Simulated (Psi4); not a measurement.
# C2H2O (ethenone): CAM-B3LYP/aug-cc-pVDZ

What is the vertical electron affinity of C2H2O (ethenone) at CAM-B3LYP/aug-cc-pVDZ? 

Program for the calculation: Psi4 1.11.

2 further runs of the same task are left out: 1 that didn't finish, 1 set aside as unsound or not needed.

**Experimental background.**

From NIST CCCBDB, for the gas: dipole moment 1.42 D.

The runs below are set against these values where they give the same quantity.

## 1. The structure to begin with

C2H2O: 5 atoms, total charge 0, spin state singlet. SMILES: `C=C=O`. Geometry: relaxed at PBE0-D4/def2-TZVP.

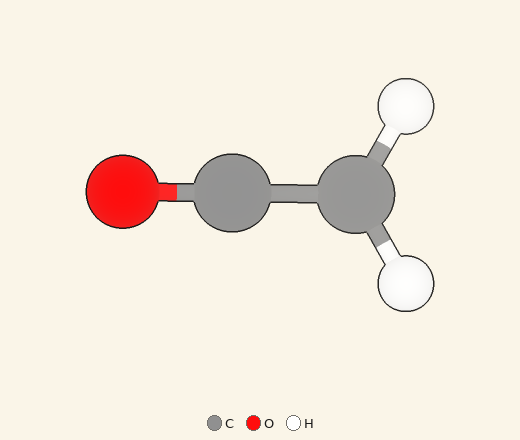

The structure, seen from a chosen angle (carbon grey, oxygen red, hydrogen white).

## 2. A single-point energy at CAM-B3LYP/aug-cc-pVDZ

Input file calc.inp:

```
memory 1600 MB

molecule {
  0 1
  C     -0.361800     0.279000    -0.270700
  C      0.535300    -0.429800     0.362500
  O      1.329000    -1.057000     0.922700
  H     -1.204100    -0.217300    -0.729100
  H     -0.248500     1.351400    -0.326800
  symmetry c1
}

set {
  basis aug-cc-pVDZ
  reference rks
  puream true
  e_convergence 1e-09
  d_convergence 1e-08
  scf_type pk
  dft_radial_points 99
  dft_spherical_points 590
}

e_tot, wfn = energy('cam-b3lyp', return_wfn=True)
oeprop(wfn, 'MULLIKEN_CHARGES', 'QUADRUPOLE', 'LOWDIN_CHARGES', title='CAM-B3LYP')
```

The run is started by

```
$ psi4 -n 1 calc.inp calc.out
```

calc.out:

```text
[...]
  Running in c1 symmetry.
[...]
  Nuclear repulsion =   58.789494011643441
[...]
  Multiplicity = 1
[...]
  Nalpha       = 11
  Nbeta        = 11
[...]
    Number of basis functions: 87
[...]
   @RKS iter   1:  -152.37697198062406   -5.15101e-01   7.01616e-03 ADIIS/DIIS
[...]
   @RKS iter  11:  -152.55033879700429   -1.67688e-12   1.34787e-09 DIIS
[...]
    Orbital Energies [Eh]
    ---------------------
    Doubly Occupied:
       1A    -19.294514     2A    -10.397464     3A    -10.271859
       4A     -1.215898     5A     -0.868452     6A     -0.620288
       7A     -0.567202     8A     -0.566785     9A     -0.534997
      10A     -0.478902    11A     -0.311785
[...]
  @RKS Final Energy:  -152.55033879700429
   => Energetics <=
    Nuclear Repulsion Energy =             58.7894940116434412
    One-Electron Energy =                -322.3879027405133684
    Two-Electron Energy =                 125.7075835450667540
    DFT Exchange-Correlation Energy =     -14.6595136132011028
    Empirical Dispersion Energy =           0.0000000000000000
    VV10 Nonlocal Energy =                  0.0000000000000000
    Total Energy =                       -152.5503387970042581
[...]
 Multipole Moments:
 ------------------------------------------------------------------------------------
     Multipole            Electronic (a.u.)      Nuclear  (a.u.)        Total (a.u.)
 ------------------------------------------------------------------------------------
 L = 1.  Multiply by 2.5417464519 to convert [e a0] to [Debye]
 Dipole X            :          1.9227338           -2.3341817           -0.4114480
 Dipole Y            :         -1.5192755            1.8444125            0.3251370
 Dipole Z            :          1.3570957           -1.6474784           -0.2903827
 Magnitude           :                                                    0.5994378
 L = 2.  Multiply by 1.3450342976 to convert [e a0^2] to [Debye ang]
 Quadrupole XX       :        -61.2921820           48.0934343          -13.1987477
 Quadrupole XY       :         34.9099768          -34.0367263            0.8732505
[...]
  Mulliken Charges: (a.u.)
   Center  Symbol    Alpha    Beta     Spin     Total
       1     C     2.57818  2.57818  0.00000  0.84365
       2     C     2.90617  2.90617  0.00000  0.18766
       3     O     4.12085  4.12085  0.00000 -0.24170
       4     H     0.69744  0.69744  0.00000 -0.39488
       5     H     0.69736  0.69736  0.00000 -0.39473
   Total alpha = 11.00000, Total beta = 11.00000, Total charge = -0.00000
  Lowdin Charges: (a.u.)
   Center  Symbol    Alpha    Beta     Spin     Total
       1     C     2.92875  2.92875  0.00000  0.14249
[...]
```

Run time: 24 s. Hardware: 1 thread of AMD EPYC 7R43 (Zen 3), shared host; peak memory 1.1 GiB.

## 3. The doublet anion: energy and forces at UCAM-B3LYP/aug-cc-pVDZ

Input file calc.py:

```python
import psi4

psi4.set_memory(1600000000)
psi4.set_num_threads(1)
psi4.set_output_file('run.log', False)

m = psi4.geometry("""
-1 2
C     -0.361800     0.279000    -0.270700
C      0.535300    -0.429800     0.362500
O      1.329000    -1.057000     0.922700
H     -1.204100    -0.217300    -0.729100
H     -0.248500     1.351400    -0.326800
units angstrom
symmetry c1
""")

psi4.set_options({
    'basis': 'aug-cc-pVDZ',
    'reference': 'uks',
    'puream': True,
    'e_convergence': 1e-09,
    'd_convergence': 1e-08,
    'scf_type': 'pk',
    'dft_radial_points': 99,
    'dft_spherical_points': 590,
    'maxiter': 200,
})

E, wfn = psi4.gradient("cam-b3lyp", return_wfn=True)
print('gradient / Eh bohr^-1')
print(E.np.round(6))
print(f'energy = {wfn.energy():.10f} Eh')
```

The run is started by

```
$ python calc.py
```

run.log:

```text
[...]
  Running in c1 symmetry.
[...]
  Nuclear repulsion =   58.789494011643441
[...]
  Multiplicity = 2
[...]
  Nalpha       = 12
  Nbeta        = 11
[...]
    Number of basis functions: 87
[...]
   @UKS iter   1:  -152.17837753469448   -3.16507e-01   8.84351e-03 ADIIS/DIIS
[...]
   @UKS iter  21:  -152.51530809730744    3.37366e-11   9.28252e-09 DIIS
[...]
   @S^2 Observed:                7.514331406E-01
[...]
    Orbital Energies [Eh]
    ---------------------
    Alpha Occupied:
       1A    -19.115690     2A    -10.203292     3A    -10.100276
       4A     -1.041910     5A     -0.692915     6A     -0.453069
       7A     -0.400352     8A     -0.395994     9A     -0.364663
      10A     -0.312635    11A     -0.142232    12A      0.054501
    Alpha Virtual:
      13A      0.110187    14A      0.145724    15A      0.153775
      16A      0.202543    17A      0.205869    18A      0.215555
      19A      0.217209    20A      0.240703    21A      0.265368
      22A      0.284967    23A      0.304194    24A      0.329486
      25A      0.350464    26A      0.358532    27A      0.367404
[...]
  @UKS Final Energy:  -152.51530809730744
   => Energetics <=
    Nuclear Repulsion Energy =             58.7894940116434412
    One-Electron Energy =                -326.1770473784745263
    Two-Electron Energy =                 129.6156264497803932
    DFT Exchange-Correlation Energy =     -14.7433811802567654
    Empirical Dispersion Energy =           0.0000000000000000
    VV10 Nonlocal Energy =                  0.0000000000000000
    Total Energy =                       -152.5153080973074395
[...]
 Multipole Moments:
 ------------------------------------------------------------------------------------
     Multipole            Electronic (a.u.)      Nuclear  (a.u.)        Total (a.u.)
 ------------------------------------------------------------------------------------
 L = 1.  Multiply by 2.5417464519 to convert [e a0] to [Debye]
 Dipole X            :          4.1439606           -2.3341817            1.8097789
 Dipole Y            :         -3.2754600            1.8444125           -1.4310475
 Dipole Z            :          2.9249078           -1.6474784            1.2774294
 Magnitude           :                                                    2.6372376
[...]
  -Total Gradient:
     Atom            X                  Y                   Z
    ------   -----------------  -----------------  -----------------
       1       -0.009332865902     0.007327313136    -0.006584503653
       2        0.039471230343    -0.031175909559     0.027860531744
       3       -0.044046838889     0.034801695631    -0.031089412347
       4        0.013057281315     0.004530828613     0.007477347755
       5        0.000853392689    -0.015485642625     0.002337586112
[...]
```

On the terminal:

```text
gradient / Eh bohr^-1
[[-0.009333  0.007327 -0.006585]
 [ 0.039471 -0.031176  0.027861]
 [-0.044047  0.034802 -0.031089]
 [ 0.013057  0.004531  0.007477]
 [ 0.000853 -0.015486  0.002338]]
energy = -152.5153080973 Eh
```

It took 71 s on 1 thread of AMD EPYC 7R43 (Zen 3), shared host; peak memory 1.1 GiB.

## 4. Results

At CAM-B3LYP/aug-cc-pVDZ:

| quantity | value |
| --- | --- |
| singlet C2H2O: total energy | -152.55034 Eh |
| singlet C2H2O: dipole moment | 1.52 D |
| singlet C2H2O: HOMO energy | -8.48 eV |
| singlet C2H2O: LUMO energy | 0.21 eV |
| singlet C2H2O: HOMO–LUMO gap | 8.70 eV |
| doublet anion: total energy | -152.51531 Eh |
| doublet anion: HOMO energy (highest over α and β) | 1.48 eV |
| doublet anion: LUMO energy (lowest over α and β) | 3.00 eV |
| doublet anion: ⟨S²⟩ | 0.751 |
| doublet anion: largest force on an atom | 3.300 eV/Å |
| vertical electron affinity (to the doublet anion) | -0.953 eV |

What this shows: The anion lies 0.95 eV (22.0 kcal/mol) above the neutral: the electron isn't bound at this level, and such a value depends on the basis. At CAM-B3LYP/aug-cc-pVDZ: The measured dipole moment is 1.42 D (NIST CCCBDB); the computed value is 0.10 D (7 %) too high. The HOMO (doublet anion) lies at positive energy, 1.48 eV; only total energies tell whether the electron is bound.
